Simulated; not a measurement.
# Relaxation around N on the O site in Al₂O₃

N on the O site in Al₂O₃, a crystal with space group R3̄c: charge state −1, in a supercell of 80 atoms. The atoms were relaxed with PBEsol.

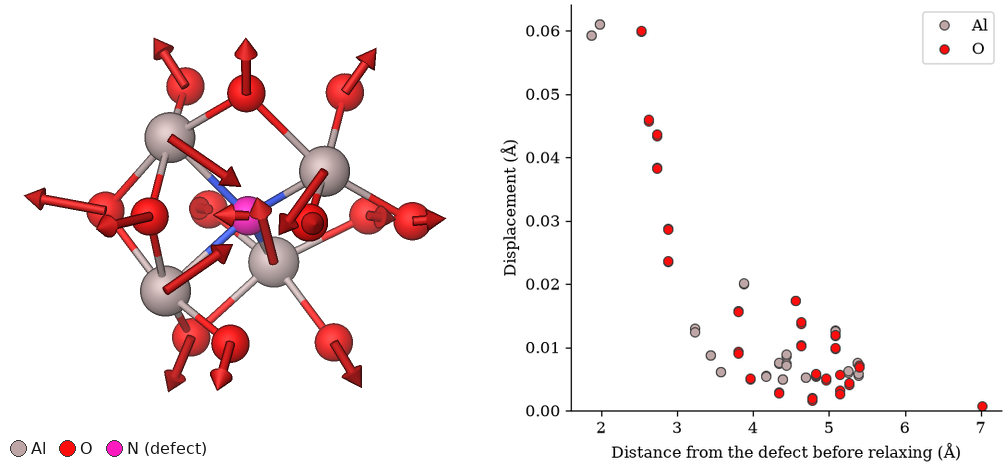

Left: the surroundings of the defect before relaxing, with arrows 25 times as long as the displacements. Right: how far each other atom moves.

The nearest neighbours of the N atom are four Al. Their distance from it shrinks from 1.92 to 1.86 Å on average. The largest displacement of another atom is 0.06 Å; beyond 4.8 Å, half the shortest distance between a defect and its periodic image, no atom moves by more than 0.02 Å.

Run time: 30 s on 4 threads of Intel Xeon Platinum 8223CL at 3.00GHz (Skylake/Cascade Lake), shared host (relaxation of atoms, PBEsol, Al32NO47, 80 atoms, charge -1, k-mesh 1×1×1, cutoff 420 eV).
